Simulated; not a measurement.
# Atoms in ZrMnP

ZrMnP in the orthorhombic space group Pnma, a = 6.436 Å, b = 3.634 Å and c = 7.510 Å. Cell and atoms were relaxed with PBE.

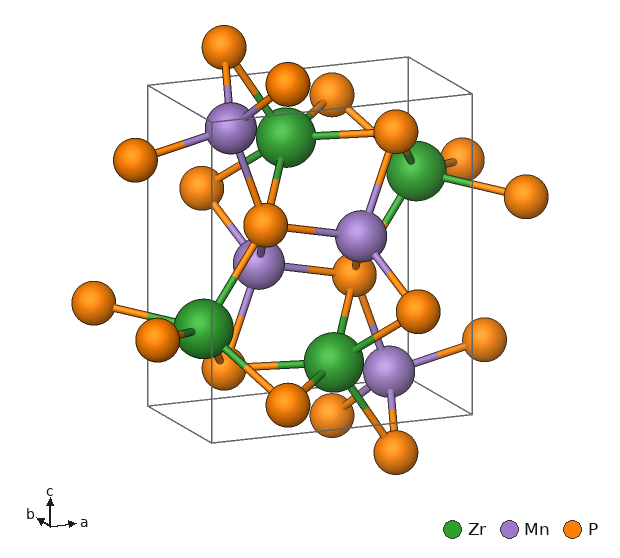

Thin lines mark the conventional cell. Atoms beyond the cell are drawn where they complete the neighbours of those inside.

Around each Zr lie five P, at the corners of a square pyramid, 2.67–2.74 Å away. Each Mn has four P neighbours, three at 2.37–2.41 Å and one at 2.51 Å, at the corners of a distorted tetrahedron. The ZrP₅ square pyramids share edges and corners with one another. The MnP₄ tetrahedra share edges and corners with one another. Each P is bound to four Mn and five Zr. Taken together, the bonds run through the whole crystal in three dimensions.

The conventional cell holds 4 formula units in 175.7 Å³, which makes a density of 6.70 g/cm³.

The run (cell relaxation, PBE, spin-polarised, ZrMnP, 12 atoms, k-mesh 6×8×4, cutoff 420 eV) took 2.7 min on 8 threads of Arm Neoverse V2, shared host.
